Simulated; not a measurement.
# CH7BOSi: single points with varied inputs

How do the results and run time of CH7BOSi respond when the settings are drawn wide?

Computed with an electronic-structure code, Gaussian basis. Level: the settings change from run to run.

## 1. The geometry

The structure was relaxed beforehand with PBE0-D4 in a triple-zeta def2 set.

SMILES `OCB[SiH3]`, 11 atoms, charge 0, spin multiplicity 1.

Atoms are counted from 1 here; the program's logs count them from 0.

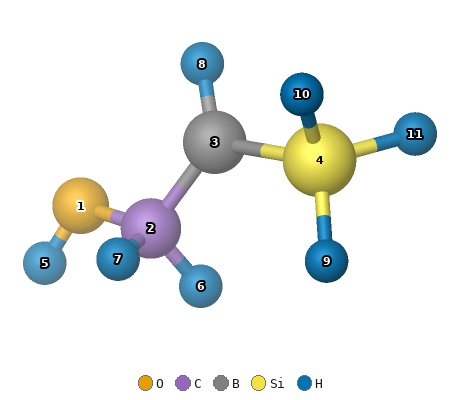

The structure; oxygen amber, carbon purple, boron grey, silicon yellow, hydrogen blue; atoms are numbered from 1 in the order of the file.

## 2. BLYP/aug-cc-pVDZ

Options: charge +1, multiplicity 2, restricted open-shell orbitals, D3(BJ) with three-body dispersion, high accuracy.

Contents of in.yaml:

```yaml
crystal:
  periodic: [false, false, false]
  atoms:
    - {symbol: O, position_ang: [-0.815837, 1.879742, -1.401239]}
    - {symbol: C, position_ang: [-0.395520, 1.119073, -0.290021]}
    - {symbol: B, position_ang: [0.013379, -0.336570, -0.618368]}
    - {symbol: Si, position_ang: [0.639563, -1.584435, 0.836878]}
    - {symbol: H, position_ang: [-1.047003, 2.762990, -1.104068]}
    - {symbol: H, position_ang: [-1.174874, 1.063286, 0.494858]}
    - {symbol: H, position_ang: [0.464190, 1.583468, 0.231091]}
    - {symbol: H, position_ang: [-0.041816, -0.734984, -1.745839]}
    - {symbol: H, position_ang: [0.674596, -0.959585, 2.190123]}
    - {symbol: H, position_ang: [2.010914, -2.079532, 0.524309]}
    - {symbol: H, position_ang: [-0.261993, -2.770552, 0.903075]}
basis:
  gaussian: {orbitals: aug-cc-pVDZ}
total_charge: 1
magnetization: {spin_polarized: false, initial_magnetization: 1}
hamiltonian: {xc: {name: BLYP}, dispersion: d3bjatm}
accuracy: high
output: {forces: true}
```

The run is started by

```console
> dft run in.yaml --threads 2 --pin off --events-out ev --progress --plain --max-ram 4352MiB
```

Log (excerpt; [...] marks lines left out):

```text
Functional definition: BLYP
  name "BLYP"
  cite "Becke, Phys. Rev. A 38, 3098 (1988) doi:10.1103/PhysRevA.38.3098"
  cite "Lee, Yang & Parr, Phys. Rev. B 37, 785 (1988) doi:10.1103/PhysRevB.37.785"
[...]
3167 factors; integrals over basis functions are off by at most 3.6e-9 eV
[...]
mean field -11739.69142601 eV, -431.4257024573 hartree, gradient 8.9e-8 eV, S^2 0.750000; 9 other end points of the search recorded, 0 dependent functions left out
[...]
reference -11739.69152607 eV, -431.4257061344 hartree; 20, 19 occupied and 139, 140 virtual orbitals, 3167 factors
Total energy: -11740.09894531 eV, -431.4406785154 hartree
Atom 0 at    -0.815837     1.879742    -1.401239 Å, force    -0.087291    -1.032906    -0.615566 eV/Å
Atom 1 at    -0.395520     1.119073    -0.290021 Å, force    -0.138981    -0.858018     0.616523 eV/Å
Atom 2 at     0.013379    -0.336570    -0.618368 Å, force    -0.517636     1.033386    -1.262348 eV/Å
Atom 3 at     0.639563    -1.584435     0.836878 Å, force     1.158032    -1.333168     1.202514 eV/Å
Atom 4 at    -1.047003     2.762990    -1.104068 Å, force     0.118252     1.383818     0.173748 eV/Å
Atom 5 at    -1.174874     1.063286     0.494858 Å, force    -0.345698     0.285260     0.237026 eV/Å
Atom 6 at     0.464190     1.583468     0.231091 Å, force     0.221932     0.582967     0.391538 eV/Å
Atom 7 at    -0.041816    -0.734984    -1.745839 Å, force     0.100309    -0.691205    -0.082510 eV/Å
Atom 8 at     0.674596    -0.959585     2.190123 Å, force    -0.148703     0.593902     0.046352 eV/Å
Atom 9 at     2.010914    -2.079532     0.524309 Å, force     0.134203     0.105637    -0.276018 eV/Å
Atom 10 at    -0.261993    -2.770552     0.903075 Å, force    -0.494419    -0.069673    -0.431259 eV/Å
Dipole moment:    -0.126225     0.386208     0.168506 e Å
```

Wall time 50 s (2 threads of Arm Neoverse V1, shared host); peak memory 0.83 GiB.

Largest force 2.136 eV/Å.

## 3. wB97X-V/6-31G

This run has atoms shaken by 0.03 Å, relativity set to none.

Contents of in.yaml:

```yaml
crystal:
  periodic: [false, false, false]
  atoms:
    - {symbol: O, position_ang: [-0.814690, 1.910080, -1.417535]}
    - {symbol: C, position_ang: [-0.418092, 1.078234, -0.306939]}
    - {symbol: B, position_ang: [0.027321, -0.303806, -0.594657]}
    - {symbol: Si, position_ang: [0.620434, -1.553975, 0.897396]}
    - {symbol: H, position_ang: [-1.033053, 2.765927, -1.086384]}
    - {symbol: H, position_ang: [-1.156931, 1.085877, 0.499493]}
    - {symbol: H, position_ang: [0.448517, 1.562376, 0.225074]}
    - {symbol: H, position_ang: [-0.028675, -0.773146, -1.794706]}
    - {symbol: H, position_ang: [0.663311, -0.994094, 2.158568]}
    - {symbol: H, position_ang: [2.015668, -2.072409, 0.514614]}
    - {symbol: H, position_ang: [-0.269707, -2.797505, 0.931979]}
basis:
  gaussian: {orbitals: 6-31G}
hamiltonian: {xc: {name: wB97X-V}, pseudopotentials: {relativity: none}}
```

The command is unchanged.

Log (excerpt; [...] marks lines left out):

```text
Functional definition: wB97X-V
  name "wB97X-V"
  cite "Mardirossian & Head-Gordon, Phys. Chem. Chem. Phys. 16, 9904 (2014) doi:10.1039/C3CP54374A"
  cite "Becke, J. Chem. Phys. 107, 8554 (1997) doi:10.1063/1.475007"
  cite "Vydrov & Van Voorhis, J. Chem. Phys. 133, 244103 (2010) doi:10.1063/1.3521275"
[...]
      + integral(e_c_pw_opposite_spin*poly(b97_u_opposite, cos0, cos1)) + vv10(b, c)
692 factors; integrals over basis functions are off by at most 2.8e-4 eV
272 factors; integrals over basis functions are off by at most 4.8e-6 eV
[...]
mean field -11745.19376828 eV, -431.6279098059 hartree, gradient 2.3e-5 eV, S^2 0.000000; 0 other end points of the search recorded, 0 dependent functions left out
reference -11745.19376667 eV, -431.6279097468 hartree; 20, 20 occupied and 34, 34 virtual orbitals, 692 factors
Total energy: -11745.19376667 eV, -431.6279097468 hartree
```

Wall time 5.5 s (2 threads of Arm Neoverse V1, shared host).

## 4. wPBEh/def2-SVP

This run has atoms shaken by 0.08 Å, a point charge of -1.00 e beside it.

Contents of in.yaml:

```yaml
crystal:
  periodic: [false, false, false]
  atoms:
    - {symbol: O, position_ang: [-0.757519, 1.852811, -1.351048]}
    - {symbol: C, position_ang: [-0.503141, 1.049507, -0.220260]}
    - {symbol: B, position_ang: [0.048846, -0.215526, -0.525426]}
    - {symbol: Si, position_ang: [0.591528, -1.645873, 0.912930]}
    - {symbol: H, position_ang: [-1.075649, 2.781893, -1.228417]}
    - {symbol: H, position_ang: [-1.260972, 1.199620, 0.488976]}
    - {symbol: H, position_ang: [0.448197, 1.544769, 0.217745]}
    - {symbol: H, position_ang: [-0.074227, -0.589076, -1.831824]}
    - {symbol: H, position_ang: [0.763268, -1.077834, 2.235068]}
    - {symbol: H, position_ang: [2.007849, -2.188665, 0.511098]}
    - {symbol: H, position_ang: [-0.169616, -2.756067, 0.892653]}
basis:
  gaussian: {orbitals: def2-SVP, point_charges: [{charge: -1.00, position_ang: [4.844, -0.569, -0.973]}]}
hamiltonian: {xc: {name: wPBEh}}
```

Same command.

Log (excerpt; [...] marks lines left out):

```text
Functional definition: wPBEh
  name "wPBEh"
  cite "Heyd, Scuseria & Ernzerhof, J. Chem. Phys. 118, 8207 (2003) doi:10.1063/1.1564060"
  cite "Krukau, Vydrov, Izmaylov & Scuseria, J. Chem. Phys. 125, 224106 (2006) doi:10.1063/1.2404663"
  cite "Heyd & Scuseria, J. Chem. Phys. 120, 7274 (2004) doi:10.1063/1.1668634"
  cite "Ernzerhof & Perdew, J. Chem. Phys. 109, 3313 (1998) doi:10.1063/1.476928"
  cite "Perdew, Burke & Ernzerhof, Phys. Rev. Lett. 77, 3865 (1996) doi:10.1103/PhysRevLett.77.3865"
  parent pbe
[...]
1057 factors; their error is unknown
96 factors; integrals over basis functions are off by at most 6.1e-7 eV
[...]
mean field -11736.80975010 eV, -431.3198028208 hartree, gradient 2.3e-5 eV, S^2 0.000000; 0 other end points of the search recorded, 0 dependent functions left out
reference -11736.80978749 eV, -431.3198041948 hartree; 20, 20 occupied and 75, 75 virtual orbitals, 1057 factors
Total energy: -11736.80978749 eV, -431.3198041948 hartree
```

Wall time 1.6 s (2 threads of Arm Neoverse V1, shared host).

## 5. PBE0/def2-SVP

This run has multiplicity 3.

Contents of in.yaml:

```yaml
crystal:
  periodic: [false, false, false]
  atoms:
    - {symbol: O, position_ang: [-0.815837, 1.879742, -1.401239]}
    - {symbol: C, position_ang: [-0.395520, 1.119073, -0.290021]}
    - {symbol: B, position_ang: [0.013379, -0.336570, -0.618368]}
    - {symbol: Si, position_ang: [0.639563, -1.584435, 0.836878]}
    - {symbol: H, position_ang: [-1.047003, 2.762990, -1.104068]}
    - {symbol: H, position_ang: [-1.174874, 1.063286, 0.494858]}
    - {symbol: H, position_ang: [0.464190, 1.583468, 0.231091]}
    - {symbol: H, position_ang: [-0.041816, -0.734984, -1.745839]}
    - {symbol: H, position_ang: [0.674596, -0.959585, 2.190123]}
    - {symbol: H, position_ang: [2.010914, -2.079532, 0.524309]}
    - {symbol: H, position_ang: [-0.261993, -2.770552, 0.903075]}
basis:
  gaussian: {orbitals: def2-SVP}
magnetization: {spin_polarized: true, initial_magnetization: 2}
hamiltonian: {xc: {name: PBE0}}
output: {forces: true}
```

The command is unchanged.

Log (excerpt; [...] marks lines left out):

```text
Functional definition: PBE0
  name "PBE0"
  cite "Adamo & Barone, J. Chem. Phys. 110, 6158 (1999) doi:10.1063/1.478522"
  cite "Perdew, Burke & Ernzerhof, Phys. Rev. Lett. 77, 3865 (1996) doi:10.1103/PhysRevLett.77.3865"
  parent pbe
[...]
947 factors; integrals over basis functions are off by at most 1.2e-3 eV
[...]
mean field -11733.52092995 eV, -431.1989409094 hartree, gradient 1.1e-5 eV, S^2 2.005002; 5 other end points of the search recorded, 0 dependent functions left out
[...]
reference -11733.52095721 eV, -431.1989419113 hartree; 21, 19 occupied and 74, 76 virtual orbitals, 947 factors
Total energy: -11733.52095721 eV, -431.1989419113 hartree
Atom 0 at    -0.815837     1.879742    -1.401239 Å, force     0.276651    -0.996639    -0.239424 eV/Å
Atom 1 at    -0.395520     1.119073    -0.290021 Å, force    -0.152582     1.442370     1.927694 eV/Å
Atom 2 at     0.013379    -0.336570    -0.618368 Å, force    -0.554738     0.875266    -1.804782 eV/Å
Atom 3 at     0.639563    -1.584435     0.836878 Å, force     0.363101    -1.018142     0.312492 eV/Å
Atom 4 at    -1.047003     2.762990    -1.104068 Å, force     0.035442    -0.006335     0.198798 eV/Å
Atom 5 at    -1.174874     1.063286     0.494858 Å, force    -0.294099     0.307466     0.066215 eV/Å
Atom 6 at     0.464190     1.583468     0.231091 Å, force     0.076055     0.423021     0.008387 eV/Å
Atom 7 at    -0.041816    -0.734984    -1.745839 Å, force     0.419016    -1.379651    -0.113464 eV/Å
Atom 8 at     0.674596    -0.959585     2.190123 Å, force    -0.167096     0.475562    -0.131824 eV/Å
Atom 9 at     2.010914    -2.079532     0.524309 Å, force     0.172058    -0.005797    -0.144714 eV/Å
Atom 10 at    -0.261993    -2.770552     0.903075 Å, force    -0.173809    -0.117122    -0.079377 eV/Å
Dipole moment:     0.076429     0.031023     0.537996 e Å
```

Wall time 6.5 s (2 threads of Arm Neoverse V1, shared host).

Largest force 2.412 eV/Å, dipole 2.61 D, ⟨S²⟩ 2.005.

## 6. HSE06/aug-cc-pVDZ

Options: charge +1, multiplicity 2, density fitting with def2-universal-jkfit.

Changes to in.yaml since step 5:

```diff
@@ -15,5 +15,5 @@
 basis:
-  gaussian: {orbitals: def2-SVP}
-magnetization: {spin_polarized: true, initial_magnetization: 2}
-hamiltonian: {xc: {name: PBE0}}
-output: {forces: true}
+  gaussian: {orbitals: aug-cc-pVDZ, fitting: {mean_field: def2-universal-jkfit}}
+total_charge: 1
+magnetization: {spin_polarized: true, initial_magnetization: 1}
+hamiltonian: {xc: {name: HSE06}}
```

Launched as before.

Log (excerpt; [...] marks lines left out):

```text
Functional definition: HSE06
  name "HSE06"
  cite "Heyd, Scuseria & Ernzerhof, J. Chem. Phys. 118, 8207 (2003) doi:10.1063/1.1564060"
  cite "Krukau, Vydrov, Izmaylov & Scuseria, J. Chem. Phys. 125, 224106 (2006) doi:10.1063/1.2404663"
  cite "Heyd & Scuseria, J. Chem. Phys. 120, 7274 (2004) doi:10.1063/1.1668634"
  cite "Ernzerhof & Perdew, J. Chem. Phys. 109, 3313 (1998) doi:10.1063/1.476928"
  cite "Perdew, Burke & Ernzerhof, Phys. Rev. Lett. 77, 3865 (1996) doi:10.1103/PhysRevLett.77.3865"
  parent pbe
[...]
  # The whole range is PBE's own exchange, as in plane waves. The composition of these papers is wPBEh.
[...]
481 factors; integrals over basis functions are off by at most 3.4e-1 eV
481 factors; integrals over basis functions are off by at most 6.8e-7 eV
[...]
mean field -11732.75067624 eV, -431.1706346076 hartree, gradient 4.3e-5 eV, S^2 0.756516; 9 other end points of the search recorded, 0 dependent functions left out
reference -11732.75072972 eV, -431.1706365730 hartree; 20, 19 occupied and 139, 140 virtual orbitals, 481 factors
Total energy: -11732.75072972 eV, -431.1706365730 hartree
```

It took 21 s on 2 threads of Arm Neoverse V1, shared host; peak memory 0.48 GiB.

⟨S²⟩ 0.757.

(Continued in part 2 of 2.)
